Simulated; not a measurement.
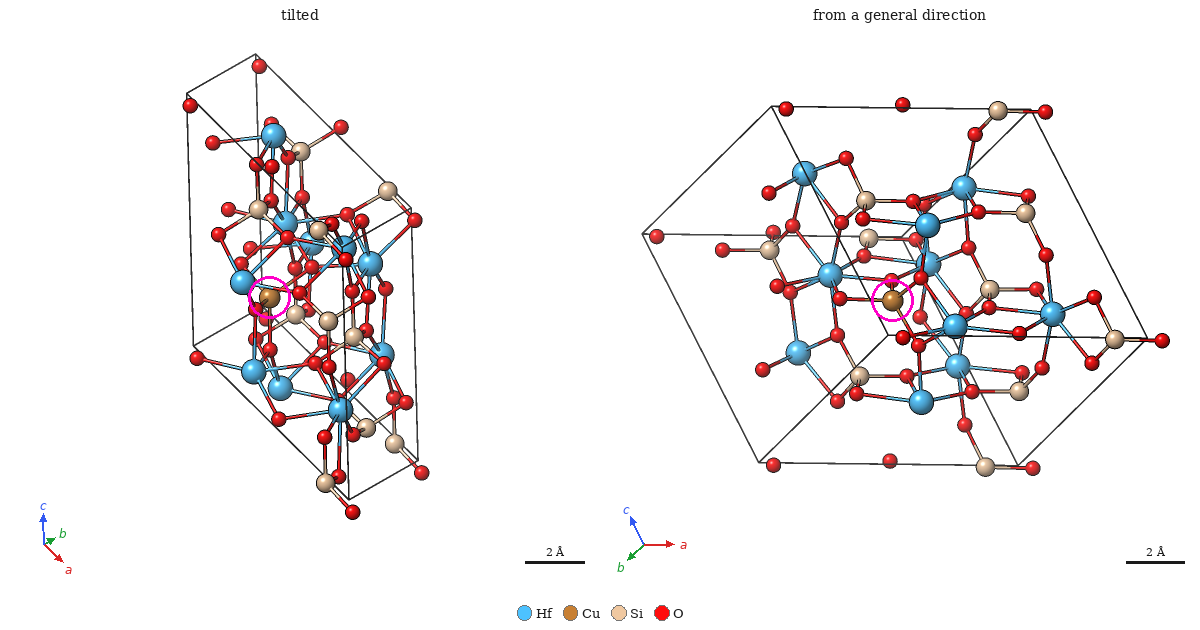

Ball-and-stick drawing of the structure, looking slightly off an axis and from a general direction. The parallelepiped is the supercell. The host is HfSiO$_{4}$, in a cell of 48 sites, and the cell carries a charge of -1. A ring marks the defect's site.

What imperfection does the supercell contain?

Copper on a silicon site (a substitutional impurity). It is bonded to four O at about 1.8 Å. Not all metal-metal contacts are counted.

Run with DFT PBE, scalar-relativistic, plane waves, PAW and these settings: an energy cutoff of 420 eV, a 2×2×2 mesh of k-points, Gaussian smearing of 0.01 eV, collinear spins.

Does the defective cell carry a moment?

Yes, 2.0 μB in the cell.

The atoms were relaxed in the host's cell with DFT PBE, scalar-relativistic, plane waves, PAW.

The PBE relaxation behind this (48 atoms in its input) took 87 s on 4 threads of virtual AMD Turin (Zen 5), with a peak memory of 3.2 GiB. The machine was shared, so the time is rough. The program was a development build.
